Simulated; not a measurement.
# Structure of ZnCl₂

ZnCl₂ in the tetragonal space group I4̄2d; a = 5.166 Å and c = 10.116 Å. Cell and atoms were relaxed with LDA.

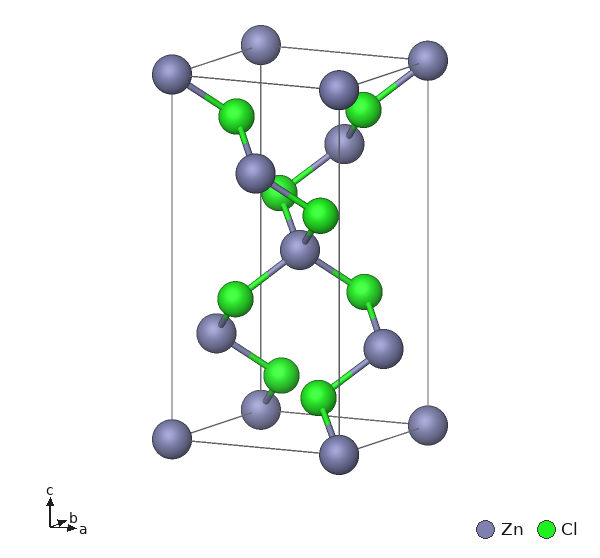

The picture shows more atoms than one cell owns: a corner is shared by eight cells, an edge by four and a face by two. That gives:

| element | place | drawn | share of each | atoms |
| --- | --- | --- | --- | --- |
| Zn | at a corner | 8 | 1/8 | 1 |
| Zn | on a face | 4 | 1/2 | 2 |
| Zn | inside | 1 | 1 | 1 |
| Cl | inside | 8 | 1 | 8 |

So the cell holds 4 Zn and 8 Cl, which is four formula units of ZnCl₂.

Its volume is 269.97 Å³ and the atoms in it weigh 545.12 u, so the density is 545.12 × 1.6605 / 269.97 = 3.35 g/cm³.

The run says nothing on whether this crystal structure is the stable one.

The run (cell relaxation, LDA, ZnCl2, 6 atoms, k-mesh 7×7×7, cutoff 420 eV) took 40 s on 4 threads of Arm Neoverse V1, shared host.
